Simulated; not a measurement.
# V_Zn in Li₂ZnCl₄: formation energy and charge states

A Zn vacancy (V_Zn) in Li₂ZnCl₄ (Fd3̄m), in a supercell of 56 atoms, by PBEsol. Formation energies are given with chemical potentials of the pure elements. For Zn this is the Zn-rich limit, where the defect costs the most; other conditions shift all charge states alike. Each straight piece belongs to one charge state, whose charge is the slope; dots mark the transition levels.

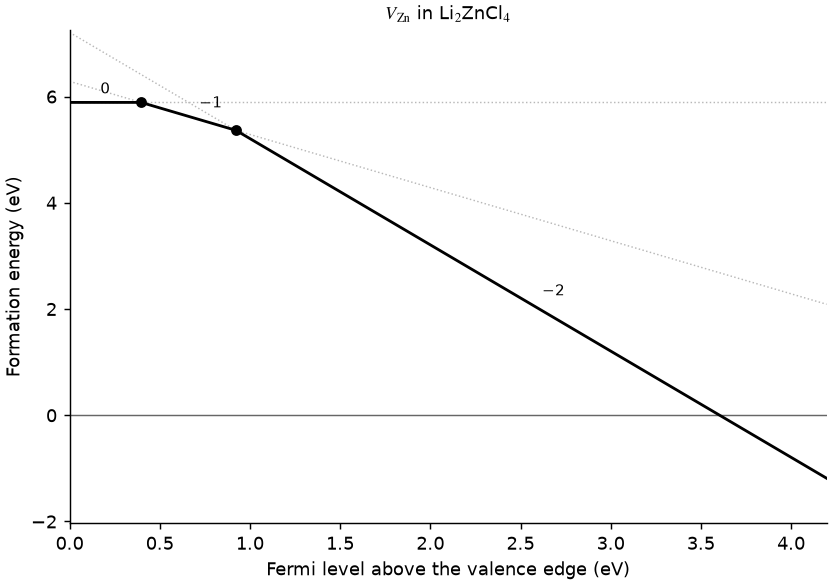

From the valence edge to the conduction edge the lowest charge state goes 0 → −1 → −2. The transition levels are ε(0/−1) = 0.40 eV and ε(−1/−2) = 0.92 eV above the valence edge. The formation energy is negative above about 3.6 eV; the crystal would take up the defect until the Fermi level leaves that range.

Charge states from +1 to −2 were run. In charge state +1 carriers would sit in a band of the host, so it is left out. The corrections for finite cell size reach 1.41 eV. PBEsol gives a gap of 4.20 eV, probably less than the measured one, and it can misplace deep levels by an eV or more. Whether Li₂ZnCl₄ takes this structure at room conditions isn't tested here.

Unless a measurement is named, the values are calculated.

Wall times in the study that this comes from, which may hold more runs than are used here, all on 4 threads of Arm Neoverse V1, shared host:

| run | level | formula | atoms | charge | k-mesh | cutoff | runs | wall time |
| --- | --- | --- | --- | --- | --- | --- | --- | --- |
| relaxation of atoms | PBEsol | Li16Zn7Cl32 | 55 | -2 | 1×1×1 | 420 eV | 1 | 50 s |
| relaxation of atoms | PBEsol, spin-polarised | Li16Zn7Cl32 | 55 | -1 | 1×1×1 | 420 eV | 1 | 3.8 min |
| relaxation of atoms | PBEsol | Li16Zn7Cl32 | 55 | 0 | 1×1×1 | 420 eV | 1 | 1.9 min |
| relaxation of atoms | PBEsol, spin-polarised | Li16Zn7Cl32 | 55 | 0 | 1×1×1 | 420 eV | 1 | 3.4 min |
| relaxation of atoms | PBEsol, spin-polarised | Li16Zn7Cl32 | 55 | +1 | 1×1×1 | 420 eV | 2 | 4.2 to 4.5 min each |
| relaxation of atoms | PBEsol | Li2ZnCl4 | 56 | 0 | 1×1×1 | 420 eV | 1 | 15 s |
| SCF and bands | PBEsol | Li2ZnCl4 | 14 | 0 | 5×5×5 | 420 eV | 2 | 14 s each |
| SCF, from a saved state | PBEsol | Li16Zn7Cl32 | 55 | -2 | 2×2×2 | 420 eV | 1 | 79 s |
| SCF, from a saved state | PBEsol | Li16Zn7Cl32 | 55 | 0 | 2×2×2 | 420 eV | 5 | 1.7 to 2 min each |
| SCF and fields at the nuclei, from a saved state | PBEsol, spin-polarised | Li16Zn7Cl32 | 55 | -1 | 2×2×2 | 420 eV | 1 | 3.2 min |
| SCF and fields at the nuclei, from a saved state | PBEsol, spin-polarised | Li16Zn7Cl32 | 55 | 0 | 2×2×2 | 420 eV | 1 | 3.6 min |
| SCF and fields at the nuclei, from a saved state | PBEsol, spin-polarised | Li16Zn7Cl32 | 55 | +1 | 2×2×2 | 420 eV | 2 | 4.2 to 4.4 min each |
| SCF | PBEsol | Li2ZnCl4 | 56 | 0 | 2×2×2 | 420 eV | 1 | 13 s |
| place-levels (post-processing) | PBEsol | Li16Zn7Cl32 | 55 | 0 | – | – | 1 | 0.69 s |

Each time is that of one step. Some steps read the files of earlier runs, which need not all be listed here.
